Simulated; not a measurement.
# Vibrational modes of AgBr

AgBr (space group P2₁/m, No. 11), a = 3.949 Å, b = 3.921 Å, c = 5.523 Å and β = 99.8°. The arrows show how the atoms move in two of the vibrations at the zone centre; half a period later all arrows turn round. Modes computed with PBEsol+D3(BJ) by linear response (a plane-wave cutoff of 420 eV and 10 × 10 × 8 k-points), at the computed lattice constants.

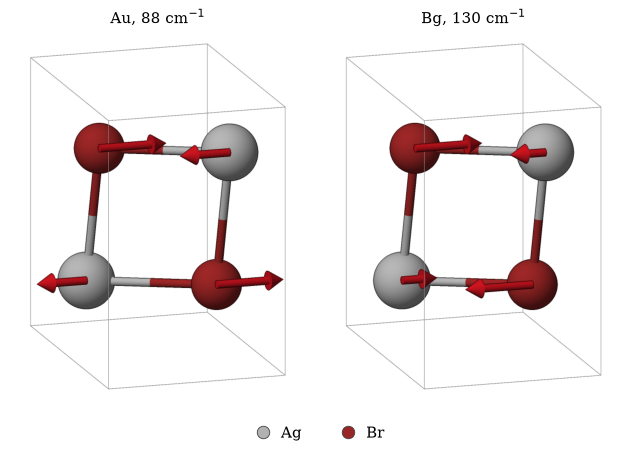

- The Au mode at 88 cm⁻¹: Br has 57 % of the kinetic energy. It absorbs infrared light.
- The Bg mode at 130 cm⁻¹: Br has 73 % of the kinetic energy. It absorbs no infrared light.
- For polar vibrations these are the transverse frequencies; the longitudinal partner, which the crystal's own electric field lifts, lies higher.

AgBr normally takes another structure (Fm3̄m).

The run (DFPT phonons, PBEsol+D3(BJ), AgBr, 4 atoms, k-mesh 10×10×8, cutoff 420 eV) took 7.4 min on 2 threads of Intel Xeon Platinum 8488C (Sapphire Rapids), shared host.
